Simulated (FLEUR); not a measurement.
# Fixed-spin-moment curve of HRh with FLEUR, part 3 of 3

How stiff is the moment of HRh, and are there other minima?

FLEUR MaX-R8.1; PBEsol; all-electron FLAPW, Dirac cores, scalar-relativistic bands.

So far. Step 6 (Moment fixed at 0.3 μB): Its energy lies +0.8 meV a cell from the free run's.

## Step 7: An attempt with other settings

A slip in the input shows what the program catches and what it lets pass.

File inp.xml:

```
<?xml version="1.0" encoding="UTF-8" standalone="no"?>
<fleurInput fleurInputVersion="0.39">
   <comment>
      HRh
   </comment>
   <calculationSetup>
      <cutoffs Kmax="4.02" Gmax="12.1" GmaxXC="12.1" numbands="0"/>
      <scfLoop itmax="75" minDistance="0.00002" maxIterBroyd="15" imix="Anderson" alpha="0.05" precondParam="0.0" spinf="2.0" sdNocoIR="T"/>
      <coreElectrons ctail="T" frcor="F" kcrel="0" coretail_lmax="0"/>
      <xcFunctional name="PBEs" relativisticCorrections="F"/>
      <magnetism jspins="2"/>
      <soc l_soc="F" theta="0.0" phi="0.0" spav="F"/>
      <expertModes spex="0" secvar="F"/>
      <geometryOptimization l_f="F" forcealpha="1.0" forcemix="BFGS" epsdisp="0.00001" epsforce="0.00001"/>
      <ldaU l_linMix="F" mixParam="0.05" spinf="1.0"/>
   </calculationSetup>
   <cell>
      <bzIntegration valenceElectrons="16.0" mode="hist" fermiSmearingEnergy="0.00110248">
         <kPointListSelection listName="mesh"/>
         <xi:include xmlns:xi="http://www.w3.org/2001/XInclude" href="kpts.xml"> </xi:include>
      </bzIntegration>
      <xi:include xmlns:xi="http://www.w3.org/2001/XInclude" href="sym.xml"> </xi:include>
      <bulkLattice scale="1.0">
         <bravaisMatrix>
            <row-1>    0.0000000000000000     3.8030339181432549     3.8030339181432549</row-1>
            <row-2>    3.8030339181432549     0.0000000000000000     3.8030339181432549</row-2>
            <row-3>    3.8030339181432549     3.8030339181432549     0.0000000000000000</row-3>
         </bravaisMatrix>
      </bulkLattice>
   </cell>
   <atomSpecies>
      <species name="Hydrogen (H)" element="H" atomicNumber="1">
         <mtSphere radius="1.12" gridPoints="371" logIncrement="0.022"/>
         <atomicCutoffs lmax="6" lnonsphr="4"/>
         <electronConfig flipSpins="F">
            <coreConfig></coreConfig>
            <valenceConfig>(1s1/2)</valenceConfig>
            <stateOccupation state="(1s1/2)" spinUp="0.500000" spinDown="0.500000"/>
         </electronConfig>
         <energyParameters s="1" p="2" d="3" f="4"/>
      </species>
      <species name="Rhodium (R1.001" element="Rh" atomicNumber="45">
         <mtSphere radius="2.58" gridPoints="853" logIncrement="0.015"/>
         <atomicCutoffs lmax="10" lnonsphr="8"/>
         <electronConfig flipSpins="F">
            <coreConfig>(1s1/2) (2s1/2) (2p1/2) (2p3/2) (3s1/2) (3p1/2) (3p3/2) (4s1/2) (3d3/2) (3d5/2)</coreConfig>
            <valenceConfig>(4p1/2) (4p3/2) (5s1/2) (4d3/2) (4d5/2)</valenceConfig>
            <stateOccupation state="(5s1/2)" spinUp="0.5" spinDown="0.5"/>
            <stateOccupation state="(4d3/2)" spinUp="1.6" spinDown="1.6"/>
            <stateOccupation state="(4d5/2)" spinUp="2.9005" spinDown="1.8995"/>
         </electronConfig>
         <energyParameters s="5" p="5" d="4" f="4"/>
         <lo type="SCLO" l="1" n="4" eDeriv="0"/>
      </species>
   </atomSpecies>
   <atomGroups>
      <atomGroup species="Hydrogen (H)">
         <relPos label="                   1">1.000/2.000 1.000/2.000 1.000/2.000</relPos>
         <force calculate="T" relaxXYZ="TTT"/>
      </atomGroup>
      <atomGroup species="Rhodium (R1.001">
         <relPos label="                   2">.0000000000 .0000000000 .0000000000</relPos>
         <force calculate="T" relaxXYZ="TTT"/>
      </atomGroup>
   </atomGroups>
   <output dos="F" band="F" slice="F">
      <bandDOS minEnergy="-.5*Htr" maxEnergy="0.5*Htr" sigma="0.015" storeEVData="T"/>
      <plotting iplot="0" polar="F">
         <plot TwoD="T" vec1="  1.0  0.0  0.0" vec2="  0.0  1.0  0.0" vec3="  0.0  0.0  1.0" zero="  0.0  0.0  0.0" file="plot"/>
      </plotting>
      <moessbauerParams electricFieldGradient="F" isomerShift="F" coreHyperfine="F" valenceHyperfine="F"/>
   </output>
</fleurInput>
```

File crystal.txt:

```
HRh
&input film=F cartesian=F /
0.00000000000  2.01247888180  2.01247888180
2.01247888180  0.00000000000  2.01247888180
2.01247888180  2.01247888180  0.00000000000
1.8897261246
1.0 1.0 1.0

2
1 0.50000000000  0.50000000000  0.50000000000
45 0.00000000000  0.00000000000  0.00000000000 : 1.001

&kpt div1=12 div2=12 div3=12 gamma=T /
```

Command:

```
$ OMP_NUM_THREADS=1 inpgen -f crystal.txt > inpgen.log  # inp.xml is then edited as shown
$ OMP_NUM_THREADS=4 fleur_MPI > fleur.log
```

The log of the run:

```text
Welcome to FLEUR        (www.flapw.de)
      MaX-Release 8.1          (www.max-centre.eu)
**************FLEUR-Error*****************
Error message: No kPointList named: mesh found.
Error from PE:0/1
*****************************************
```

It took 2.6 s on 1 MPI rank of Intel Xeon Platinum 8259CL at 2.50GHz (Skylake/Cascade Lake), shared host; peak memory 0.08 GiB.

The program refused the input before any cycle.

The program's message: “No kPointList named: mesh found.”

The fault in the input: a k list that isn't there.

listName must name a list in kpts.xml.

## Step 8: The curve

The other moments were run in the same way.

Table of energy over the lowest by total spin moment:

```
total spin moment (μB a cell)  energy over the lowest (meV a cell)
                        0.000                               5.0e-4
                        0.000                                    0
                        0.100                               0.0331
                        0.200                                0.189
                        0.300                                0.840
                        0.400                                 2.78
                        0.500                                 6.18
                        0.600                                 10.5
```

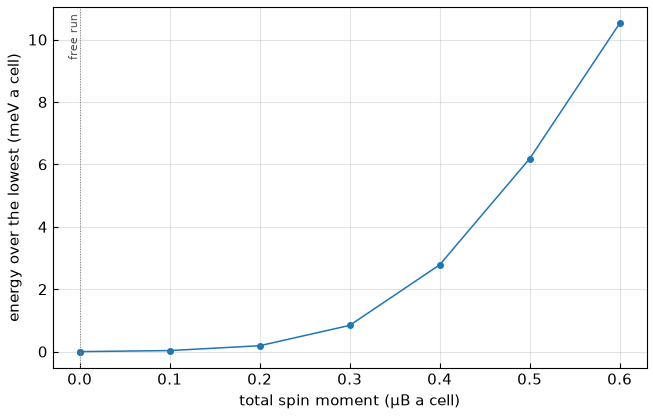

Energy over the lowest against total spin moment.

Table of moment, largest sphere moment by total spin moment:

```
total spin moment (μB a cell)  moment, largest sphere moment (μB)
                        0.000                                   0
                        0.000                              2.0e-5
                        0.100                               0.103
                        0.200                               0.205
                        0.300                               0.307
                        0.400                               0.408
                        0.500                               0.510
                        0.600                               0.611
```

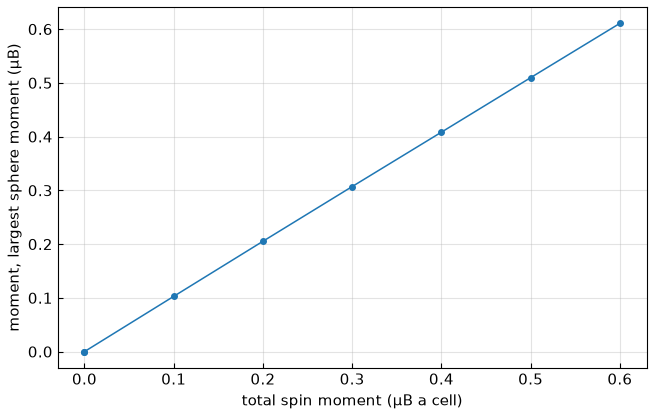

Moment, largest sphere moment against total spin moment.

## Step 9: Results

```
moment of the free run     : 2.1e-5 μB a cell
moment of the lowest point : 2.1e-5 μB a cell
energy of the spinless run : 5.0e-4 meV a cell over the lowest
```

The curve is lowest at zero moment. The free run fell to the same state without moments. Opposed orders, which also have no total moment, were not run.

[Logs and program files are shortened in this print: banners, set-up blocks, solver, clock and traceback lines can be left out without a mark of their own.]

[Logs are printed without paths, hosts, clocks, repeated set-up lines and the standing remarks that a program may print on its own settings, such as how far it seeks lower states.]

[Hosts, paths, dates, database ids (printed as entryN), source tags and the programs' standing remarks are cut or masked in the printed files.]

[Where a cell is said to come from a database of computed structures, the database is the Materials Project.]
